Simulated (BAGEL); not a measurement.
# C5H8 (methylenecyclobutane): HF/6-31G(d) (density fitting with cc-pvqz-jkfit, spherical functions)

What is the vertical ionisation energy of C5H8 (methylenecyclobutane) at HF/6-31G* (density fitting with cc-pvqz-jkfit, spherical functions)? 

Program for the calculation: BAGEL 1.2.2.

1 further run of the same task is left out (set aside as unsound or not needed). Runs told in other sessions of the task aren't counted.

**Experimental background.**

NIST CCCBDB quotes, for the gas: dipole moment 0.51 D.

The runs below are set against these values where they give the same quantity.

**1. The molecule**

The species is C5H8 (13 atoms), meant as a singlet with charge 0. SMILES: `C=C1CCC1`. Geometry: relaxed at PBE0-D4/def2-TZVP.

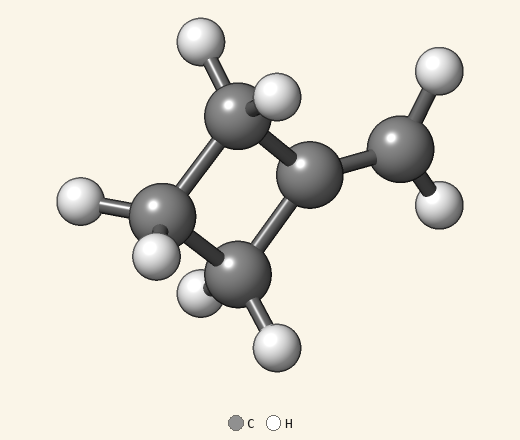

The structure, seen from a chosen angle (carbon grey, hydrogen white).

**2. A single-point energy at HF/6-31G(d) (density fitting with cc-pvqz-jkfit, spherical functions)**

File calc.json:

```json
{ "bagel" : [

{
  "title" : "molecule",
  "basis" : "6-31gs.json",
  "df_basis" : "cc-pvqz-jkfit",
  "angstrom" : true,
  "geometry" : [
    { "atom" : "C", "xyz" : [      -0.841520,       1.779020,       0.365580 ] },
    { "atom" : "C", "xyz" : [      -0.285420,       0.604740,       0.124770 ] },
    { "atom" : "C", "xyz" : [      -0.469540,      -0.780140,       0.707000 ] },
    { "atom" : "C", "xyz" : [       0.614130,      -1.302160,      -0.269050 ] },
    { "atom" : "C", "xyz" : [       0.779370,       0.128440,      -0.839680 ] },
    { "atom" : "H", "xyz" : [      -1.608780,       1.896150,       1.123700 ] },
    { "atom" : "H", "xyz" : [      -0.550120,       2.666280,      -0.186690 ] },
    { "atom" : "H", "xyz" : [      -1.466020,      -1.205130,       0.563320 ] },
    { "atom" : "H", "xyz" : [      -0.216650,      -0.864270,       1.766830 ] },
    { "atom" : "H", "xyz" : [       0.256150,      -2.037260,      -0.989940 ] },
    { "atom" : "H", "xyz" : [       1.505020,      -1.701580,       0.215680 ] },
    { "atom" : "H", "xyz" : [       0.519240,       0.239150,      -1.895280 ] },
    { "atom" : "H", "xyz" : [       1.764130,       0.576740,      -0.686220 ] }
  ]
},

{ "title" : "hf", "charge" : 0 },

{ "title" : "print", "file" : "orbitals.molden", "orbitals" : true }

]}
```

The basis set 6-31G* is read from a file made from the Basis Set Exchange's data (not shown).

Run with:

```sh
$ BAGEL_NUM_THREADS=1 BAGEL calc.json > calc.out
```

The program printed:

```text
* using 1 threads per process

  ===============================================================
  ===============================================================

  *** Geometry ***

  { "atom" : "C", "xyz" : [     -1.590242,      3.361861,      0.690846 ] },
  { "atom" : "C", "xyz" : [     -0.539366,      1.142793,      0.235781 ] },
  { "atom" : "C", "xyz" : [     -0.887302,     -1.474251,      1.336036 ] },
  { "atom" : "C", "xyz" : [      1.160538,     -2.460726,     -0.508431 ] },
  { "atom" : "C", "xyz" : [      1.472796,      0.242716,     -1.586765 ] },
  { "atom" : "H", "xyz" : [     -3.040154,      3.583204,      2.123485 ] },
  { "atom" : "H", "xyz" : [     -1.039576,      5.038539,     -0.352793 ] },
  { "atom" : "H", "xyz" : [     -2.770376,     -2.277366,      1.064521 ] },
  { "atom" : "H", "xyz" : [     -0.409409,     -1.633234,      3.338825 ] },
  { "atom" : "H", "xyz" : [      0.484053,     -3.849863,     -1.870715 ] },
  { "atom" : "H", "xyz" : [      2.844076,     -3.215520,      0.407576 ] },
  { "atom" : "H", "xyz" : [      0.981221,      0.451928,     -3.581560 ] },
  { "atom" : "H", "xyz" : [      3.333723,      1.089881,     -1.296768 ] },

  Number of auxiliary basis functions:      938

  Since a DF basis is specified, we compute 2- and 3-index integrals:
    o Being stored without compression. Storage requirement is 0.055 GB

  Number of basis functions:       86
  Number of electrons      :       38

    * METHOD: MOLECULE                             1.19

  *** RHF ***

  === Nuclear Repulsion ===
   167.8756465251

      * DIIS with orbital gradients will be used.

  === RHF iteration (6-31gs.json) ===
      0       -193.81360117          0.01446820           0.20
      1       -193.92666000          0.00480374           0.19
      2       -193.93928732          0.00186045           0.18
      3       -193.94093250          0.00035457           0.18
      4       -193.94101528          0.00011275           0.19
      5       -193.94102443          0.00002200           0.17
      6       -193.94102524          0.00000974           0.18
      7       -193.94102537          0.00000342           0.18
      8       -193.94102539          0.00000079           0.19
      9       -193.94102539          0.00000023           0.18
     10       -193.94102539          0.00000007           0.19
     11       -193.94102539          0.00000002           0.19
     12       -193.94102539          0.00000001           0.18
    * SCF iteration converged.

    * Permanent dipole moment:
           (   -0.084723,     0.179066,     0.036785) a.u.

    * METHOD: HF                                   2.79

    * METHOD: PRINT                                0.02

  ===============================================================
```

It took 4.2 s on 1 thread of Arm Neoverse V1, shared host; peak memory 0.2 GiB.

**3. The doublet cation at the same level**

File input.json:

```json
{ "bagel": [

{
  "title": "molecule",
  "basis": "6-31gs.json",
  "df_basis": "cc-pvqz-jkfit",
  "angstrom": true,
  "geometry": [
    { "atom": "C", "xyz": [   -0.841520,    1.779020,    0.365580 ] },
    { "atom": "C", "xyz": [   -0.285420,    0.604740,    0.124770 ] },
    { "atom": "C", "xyz": [   -0.469540,   -0.780140,    0.707000 ] },
    { "atom": "C", "xyz": [    0.614130,   -1.302160,   -0.269050 ] },
    { "atom": "C", "xyz": [    0.779370,    0.128440,   -0.839680 ] },
    { "atom": "H", "xyz": [   -1.608780,    1.896150,    1.123700 ] },
    { "atom": "H", "xyz": [   -0.550120,    2.666280,   -0.186690 ] },
    { "atom": "H", "xyz": [   -1.466020,   -1.205130,    0.563320 ] },
    { "atom": "H", "xyz": [   -0.216650,   -0.864270,    1.766830 ] },
    { "atom": "H", "xyz": [    0.256150,   -2.037260,   -0.989940 ] },
    { "atom": "H", "xyz": [    1.505020,   -1.701580,    0.215680 ] },
    { "atom": "H", "xyz": [    0.519240,    0.239150,   -1.895280 ] },
    { "atom": "H", "xyz": [    1.764130,    0.576740,   -0.686220 ] }
  ]
},
{
  "title": "uhf",
  "charge": 1,
  "nopen": 1
},
{
  "title": "print",
  "file": "orbitals.molden",
  "orbitals": true
}

]}
```

The basis set 6-31G* is read from a file made from the Basis Set Exchange's data (not shown).

Run with:

```sh
$ BAGEL_NUM_THREADS=1 BAGEL input.json > input.out
```

The program printed:

```text
* using 1 threads per process

  ===============================================================
  ===============================================================

  *** Geometry ***

  { "atom" : "C", "xyz" : [     -1.590242,      3.361861,      0.690846 ] },
  { "atom" : "C", "xyz" : [     -0.539366,      1.142793,      0.235781 ] },
  { "atom" : "C", "xyz" : [     -0.887302,     -1.474251,      1.336036 ] },
  { "atom" : "C", "xyz" : [      1.160538,     -2.460726,     -0.508431 ] },
  { "atom" : "C", "xyz" : [      1.472796,      0.242716,     -1.586765 ] },
  { "atom" : "H", "xyz" : [     -3.040154,      3.583204,      2.123485 ] },
  { "atom" : "H", "xyz" : [     -1.039576,      5.038539,     -0.352793 ] },
  { "atom" : "H", "xyz" : [     -2.770376,     -2.277366,      1.064521 ] },
  { "atom" : "H", "xyz" : [     -0.409409,     -1.633234,      3.338825 ] },
  { "atom" : "H", "xyz" : [      0.484053,     -3.849863,     -1.870715 ] },
  { "atom" : "H", "xyz" : [      2.844076,     -3.215520,      0.407576 ] },
  { "atom" : "H", "xyz" : [      0.981221,      0.451928,     -3.581560 ] },
  { "atom" : "H", "xyz" : [      3.333723,      1.089881,     -1.296768 ] },

  Number of auxiliary basis functions:      938

  Since a DF basis is specified, we compute 2- and 3-index integrals:
    o Being stored without compression. Storage requirement is 0.055 GB

  Number of basis functions:       86
  Number of electrons      :       38

    * METHOD: MOLECULE                             1.20

  *** Open-shell HF ***

  === Nuclear Repulsion ===
   167.8756465251

      * DIIS with orbital gradients will be used.

  === UHF iteration (6-31gs.json) ===
      0       -193.52607872          0.02500405           0.39
      1       -193.63474772          0.00761170           0.39
      2       -193.64894433          0.00356047           0.37
      3       -193.65221104          0.00156694           0.38
      4       -193.65363437          0.00050052           0.39
      5       -193.65388539          0.00015157           0.38
      6       -193.65389998          0.00003226           0.41
      7       -193.65390338          0.00001659           0.41
      8       -193.65390462          0.00000593           0.41
      9       -193.65390476          0.00000284           0.42
     10       -193.65390479          0.00000129           0.41
     11       -193.65390479          0.00000047           0.42
     12       -193.65390479          0.00000022           0.41
     13       -193.65390479          0.00000007           0.40
     14       -193.65390479          0.00000003           0.39
     15       -193.65390479          0.00000001           0.39
     16       -193.65390479          0.00000001           0.39
    * SCF iteration converged.

    * S^2 (UHF) is 0.7551

    * Permanent dipole moment:
           (    0.531827,    -1.125871,    -0.231961) a.u.

    * METHOD: UHF                                  7.18

    * METHOD: PRINT                                0.02

  ===============================================================
```

It took 8.7 s on 1 thread of Arm Neoverse V1, shared host; peak memory 0.2 GiB.

**4. Outcome**

Level: HF/6-31G* (density fitting with cc-pvqz-jkfit, spherical functions).

```
                                          quantity          value
                        singlet C5H8: total energy  -193.94103 Eh
                       singlet C5H8: dipole moment         0.51 D
                         singlet C5H8: HOMO energy       -9.31 eV
                         singlet C5H8: LUMO energy        4.65 eV
                       singlet C5H8: HOMO–LUMO gap       13.96 eV
                      doublet cation: total energy  -193.65390 Eh
                              doublet cation: ⟨S²⟩          0.755
vertical ionisation energy (to the doublet cation)       7.813 eV
```

What this shows: The vertical ionisation energy comes to 7.81 eV (754 kJ/mol). The negative HOMO energy of the first species, 9.31 eV, lies 1.50 eV above that difference. At HF/6-31G*: The measured dipole moment is 0.51 D (NIST CCCBDB); the computed value is within 0.01 D.
